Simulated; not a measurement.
# Atoms in KFe₂As₂

KFe₂As₂ in the tetragonal space group I4/mmm; a = 3.742 Å and c = 14.190 Å. This is the relaxed structure, by PBE.

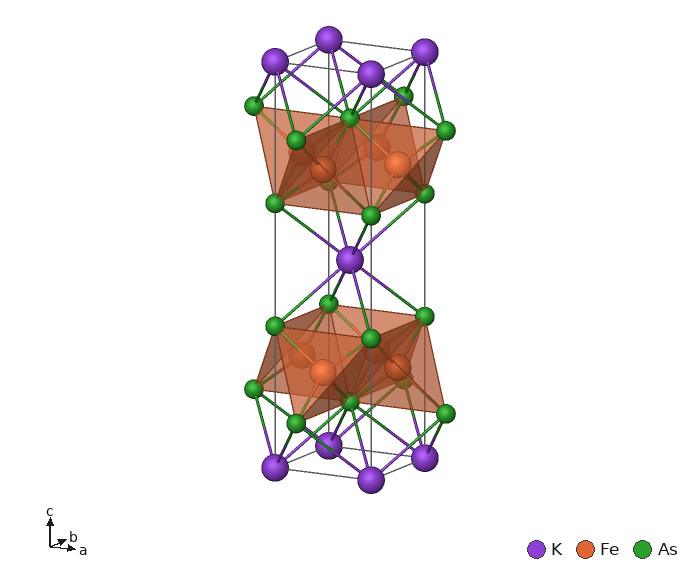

The Fe atoms sit inside the shaded polyhedra. Thin lines mark the conventional cell. Atoms beyond the cell are drawn where they complete the neighbours of those inside.

Each K has eight As neighbours, 3.41 Å away, at the corners of a distorted cube. Each Fe has four As neighbours, 2.34 Å away, at the corners of a tetrahedron. The KAs₈ cubes share faces and edges with one another. The FeAs₄ tetrahedra share edges and corners with one another. Each As is bound to four Fe and four K. Taken together, the bonds run through the whole crystal in three dimensions.

The conventional cell holds 2 formula units in 198.7 Å³, which makes a density of 5.02 g/cm³.

Measured cost: 1.7 min on 8 threads of Arm Neoverse V2, shared host (cell relaxation, PBE, spin-polarised, KFe2As2, 5 atoms, k-mesh 8×8×8, cutoff 420 eV).
